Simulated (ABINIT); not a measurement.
# MgS: electron bands

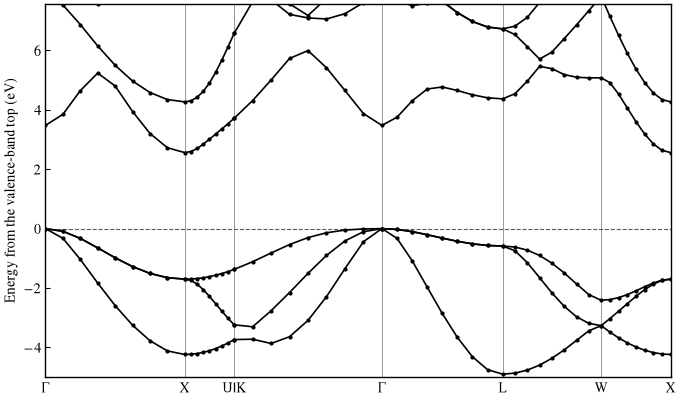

Niningerite (MgS) in the cubic space group Fm3̄m; a = 5.203 Å. These bands were taken from an LDA calculation by ABINIT (a plane-wave cutoff of 1034 eV). Dots are the computed points. Zero is the top of the valence band.

Along this path the valence-band top lies at Γ and the conduction-band bottom at X. The gap between them is 2.56 eV and indirect; the smallest vertical gap is 3.48 eV, at Γ. The uppermost set of filled bands, three in number, spans 4.9 eV on these lines. Gaps from LDA tend to fall short of measured ones, often by a third or more.

| point | highest filled (eV) | lowest empty (eV) | difference (eV) |
| --- | --- | --- | --- |
| Γ | 0.00 | 3.48 | 3.48 |
| X | −1.70 | 2.56 | 4.26 |
| U | −1.37 | 3.71 | 5.09 |
| K | −1.37 | 3.71 | 5.09 |
| L | −0.59 | 4.37 | 4.96 |
| W | −2.41 | 5.08 | 7.49 |

Wall times in the study that this comes from, which may hold more runs than are used here (ABINIT, LDA, MgS, 2 atoms, cutoff 38 Ha), all on 1 thread of Intel Xeon Platinum 8559C (Emerald Rapids), shared host:

| run | k-mesh | wall time |
| --- | --- | --- |
| SCF | 6×6×6 | 12 s |
| bands | – | 21 s |

Each time is that of one step. Some steps read the files of earlier runs, which need not all be listed here.
